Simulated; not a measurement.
# Where Mg_i (4-fold void) puts its levels in the gap of MgH2 (P4_2/mnm), part 2 of 2

Wanted: the transition levels of a self-interstitial in MgH2 (P4_2/mnm), from a cell of 72 host atoms with 1 Mg put in.

Place-levels on PBEsol runs: charge-transition levels and formation energies with image-charge correction and potential alignment at the atomic sites.

So far. Step 3 (place-levels, PBEsol): Under PBEsol the gap is 3.47 eV, (+2/+1) 3.04, (+1/0) 3.38, (0/−1) 3.63 (outside the gap) (with band filling) eV.

### 5. Placing the levels, r2SCAN

Level of this step: place-levels on r2SCAN runs: charge-transition levels and formation energies with image-charge correction and potential alignment at the atomic sites.

r2SCAN on the same structure is run to see how far the result rests on the functional, though not on the errors that semilocal functionals share; the sampling changes too, to one point at (¼, ¼, ¼), so differences hold both changes.

The input, qm1_M1.r2scan/input.yaml:

```yaml
crystal:
  checkpoint: "../qm1_M1.relax.run"
  host: checkpoint
total_charge: -1
basis:
  ecutwfc: 500
  xc_grid: 2
hamiltonian:
  xc: r2scan
kpoints:
  mp_grid: { grid: [1, 1, 1], shift: [0.25, 0.25, 0.25] }
magnetization:
  spin_polarized: true
  initial_magnetization: 1
  spin_locking: { lock_magnetization: hard }
scf:
  occupations: { method: fermi_dirac, width: 0.01 }
  max_iter: 60
output:
  forces: true
  eigenvalues: true
  charged_corrections:
    epsilon: [4.16, 4.16, 4.21]
    static_epsilon: [11.89, 11.89, 8.5]
    defect_position: [0.25, 0.0, 0.75]
checkpoint:
  write: "../qm1_M1.r2scan.run"
  compress: false
  write_wavefunctions: false
  write_every: 100000
```

Wall time 23 s (4 threads of Intel Xeon 6975P-C (Granite Rapids), shared host); peak memory 2.6 GiB.

The input, levels.r2scan.yaml:

```yaml
host:
  run: host.r2scan.run
states: [qm1_M1.r2scan.run, q0.r2scan.run, qp1_M1.r2scan.run, qp2.r2scan.run, q0_M2.r2scan.run]
geometry_from:
  qm1_M1.r2scan.run: qm1_M1.relax.run
  q0.r2scan.run: q0.relax.run
  qp1_M1.r2scan.run: qp1_M1.relax.run
  qp2.r2scan.run: qp2.relax.run
  q0_M2.r2scan.run: q0_M2.relax.run
  host.r2scan.run: host.relax.run
chemical_potentials:
  Mg:
    energy: -1926.408907
    dataset: "<sha256 of the dataset>"
```

Command:

```bash
dft place-levels levels.r2scan.yaml -- --threads 4 --pin off --max-ram 7536MiB
```

Numbers of over 12 decimals in the logs are rounded to 6 here.

Log:

```text
(+2/+1) 3.828 eV above the valence edge, 0.513 eV under the conduction edge
(+1/0) 4.169 eV above the valence edge, 0.172 eV under the conduction edge
[...]
formation energy of charge +2: -3.738 eV with the Fermi level at the valence edge
formation energy of charge +1: +0.089 eV with the Fermi level at the valence edge
formation energy of charge 0: +4.258 eV with the Fermi level at the valence edge
formation energy of charge -1: +8.822 eV with the Fermi level at the valence edge
  edges by r2scan, gap 4.341 eV; the host is sampled to repeats of 12.66 Å
[... the lines on each state left out ...]
```

Elapsed: 0.22 s, on 4 threads.

Under r2SCAN the gap is 4.34 eV, (+2/+1) 3.83, (+1/0) 4.17, (0/−1) 4.56 (outside the gap) (with band filling) eV.

### 6. Another choice

The levels are placed again with one choice changed, to see how much they rest on it.

levels.try0.yaml is levels.point.yaml with these lines changed:

```diff
-epsilon: [4.16, 4.16, 4.21]
-static_epsilon: [11.89, 11.89, 8.5]
+epsilon: 5.55
+static_epsilon: 14.14
```

Command:

```bash
dft place-levels levels.try0.yaml -- --threads 4 --pin off --max-ram 7536MiB
```

Log:

```text
(+2/+1) 3.071 eV above the valence edge, 0.402 eV under the conduction edge
(+1/0) 3.467 eV above the valence edge, 0.006 eV under the conduction edge
[...]
formation energy of charge +2: -3.215 eV with the Fermi level at the valence edge
formation energy of charge +1: -0.144 eV with the Fermi level at the valence edge
formation energy of charge 0: +3.323 eV with the Fermi level at the valence edge
formation energy of charge -1: +6.958 eV with the Fermi level at the valence edge
vertical -1 to 0: no energy, since no alignment is typed
vertical +1 to 0: no energy, since no alignment is typed
vertical +2 to 0: no energy, since no alignment is typed
[...]
[... the lines on each state left out ...]
```

Run time: 0.38 s. Hardware: 4 threads of Intel Xeon 6975P-C (Granite Rapids), shared host.

The change: single dielectric constants in place of the tensors, a third over their means.

Levels in eV above the valence top; the changed ones are not the defect's:

```csv
,gap (eV),(+2/+1),(+1/0),(0/−1)
changed,3.47,3.07,3.47,3.63
as set up,3.47,3.04,3.38,3.63
```

The largest shift is 0.09 eV, band-filling terms included.

### 7. Cost and result

Levels between neighbouring charges, in eV above each run's own valence top:

```csv
,gap (eV),(+2/+1),(+1/0),(0/−1),CPU time a state at this stage (restarts are quicker than cold starts)
"PBEsol, 2×2×2 shifted mesh",3.47,3.04,3.38,3.63,2 min
"r2SCAN on PBEsol structures, (¼, ¼, ¼)",4.34,3.83,4.17,4.56,59 s
```

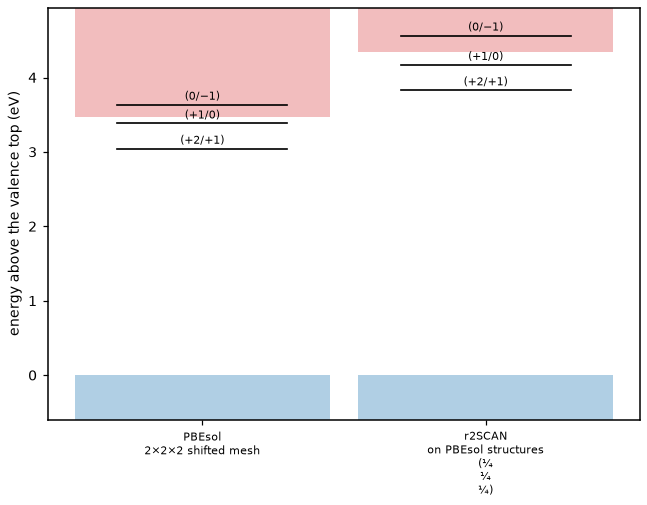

Levels between stable charges at each rung, each against its own band edges (shaded).

### 8. Outcome

| Quantity | Value |
| --- | --- |
| gap of the host | 3.47 eV (PBEsol) |
| level (plus 2/plus 1) | 3.04 eV above the valence top |
| level (plus 1/0) | 3.38 eV above the valence top |
| level (0/minus 1) | 3.63 eV above the valence top, past the conduction bottom (4.17 eV above the valence top without the band-filling term) |
| lowest of the charges placed, just above the valence top (0.02 eV) | +2 |
| lowest of the charges placed, just below the conduction bottom (0.02 eV) | 0 |
| lowest formation energy at mid-gap of the charges run, elemental references | 0.31 eV |
| standing of these levels | doubtful, see below |

**Reading.** Of the charges placed (−1, 0, +1 and +2), the lowest changes at 3.04 eV (+2/+1) and 3.38 eV (+1/0) above the valence top, in a gap of 3.47 eV. A neutral run at a charged structure lies 0.03 eV below the neutral state placed. Unless it holds a band carrier, charge 0 isn't at its lowest here, and with that energy the steps would read (+1/0) 3.35 eV and (0/−1) 3.67 eV, which can change which charges are lowest. (+2/+1) and (+1/0) lie nearer to a band edge than the share of the finite-size correction in them (0.80 and 0.48 eV), and that correction holds for a localised charge alone. (+1/0) lies 0.09 eV from a band edge, less than the doubt on such levels. Charges above +2 were not placed, so these runs say nothing of levels that involve them. States placed: +2 at 0 μB; +1 at 1 μB; 0 at 0 μB and 2 μB; −1 at 1 μB. Other spin states or structures, where not listed, weren't placed. The program finds carriers beyond a band edge of the host and adds a band-filling term at charge −1 (-0.53 eV); steps to such a charge show no bound level, and a defect level inside a band would be read the same way. Going from one point at (¼, ¼, ¼) to a 2×2×2 shifted mesh moves the levels that carry no band-filling term by up to 0.05 eV and formation energies against the elements by up to 0.11 eV; band-filling terms, which differ between samplings, are in these energies. The program doubts the alignment of potentials for at least one state, a sign that the cell is small. Keep in mind: the images are only 9.0 Å apart; PBEsol makes the gap too small and tends to spread out bound carriers; force components of up to 0.11 eV/Å remain in a run at the final settings.

[Logs are printed without paths, hosts, clocks, repeated set-up lines and the standing remarks that a program may print on its own settings, such as how far it seeks lower states.]

[Hosts, paths, dates, database ids (printed as entryN), source tags and the programs' standing remarks are cut or masked in the printed files.]

[Where a table of states has a column of steps, it counts the stored structures, which are thinned; the runs took as many ionic steps or more.]

[A defect's name tells the site on which it was built; relaxed atoms can leave that site.]

[For some hosts the program warned that the k-mesh of the response run may be too coarse for force constants and the static dielectric constant; such warnings are not shown here.]
